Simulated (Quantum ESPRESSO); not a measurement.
# Phonon dispersion of LiF

Griceite (LiF) in the cubic space group Fm3̄m; a = 3.905 Å. Frequencies computed with LDA in Quantum ESPRESSO from force constants that density-functional perturbation theory gave on 4 × 4 × 4 wavevectors (a plane-wave cutoff of 1252 eV and 12 × 12 × 12 k-points), at the computed lattice constants. The density of states is smoothed a little.

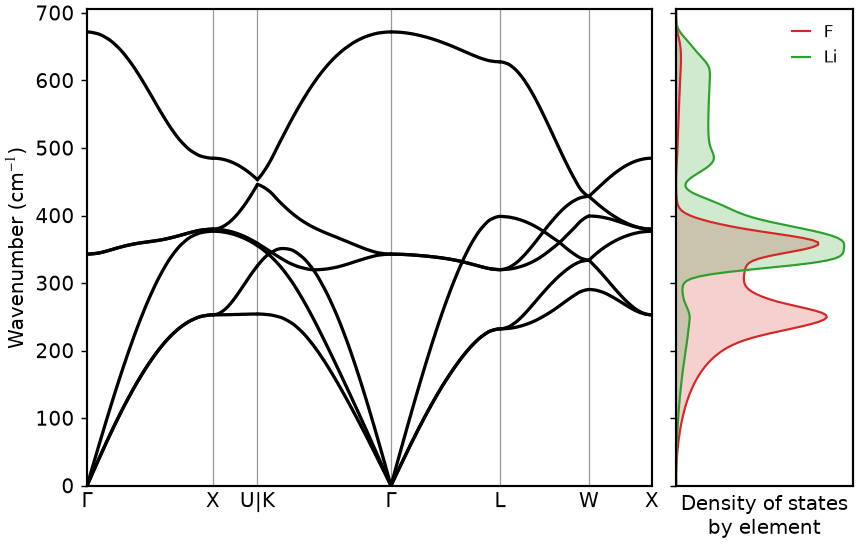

The top of the dispersion is 672 cm⁻¹, reached at Γ. In the lowest 30 % of the frequency range F has 79 % of the density of states, in the highest quarter Li has 90 %. The slopes of the acoustic branches next to Γ give speeds of sound towards X of 4.9 km/s for the two transverse waves and 7.4 km/s for the longitudinal one. Along Γ–X, for example, the two lowest branches coincide: they are the transverse acoustic pair, which reaches 253 cm⁻¹ at X. With these modes the heat capacity at 300 K is 79 % of the Dulong–Petit value.

| point | frequencies (cm⁻¹) |
| --- | --- |
| Γ | 0.0 (3×), 343 (2×), 672 |
| X | 253 (2×), 377, 380 (2×), 485 |
| U, K | 254, 326, 355, 359, 446, 453 |
| L | 232 (2×), 320 (2×), 399, 628 |
| W | 290, 334 (2×), 399, 428 (2×) |

Measured cost of this study's runs, whether or not they are used above (LDA, LiF, 2 atoms, k-mesh 12×12×12, cutoff 92 Ry), on shared hosts:

| program | run | q-mesh | hardware | wall time |
| --- | --- | --- | --- | --- |
| Quantum ESPRESSO's pw.x | SCF | – | 4 MPI ranks of Arm Neoverse V2 | 2.4 s |
| Quantum ESPRESSO's ph.x | phonons by linear response | 4×4×4 | 4 MPI ranks of Arm Neoverse V2 | 13 min |
| Quantum ESPRESSO's matdyn.x | phonon dispersion | 4×4×4 | 1 thread of Arm Neoverse V2 | 0.5 s |

Each time is that of one step. Some steps read the files of earlier runs, which need not all be listed here.

[This study's Quantum ESPRESSO runs used version 7.5.]
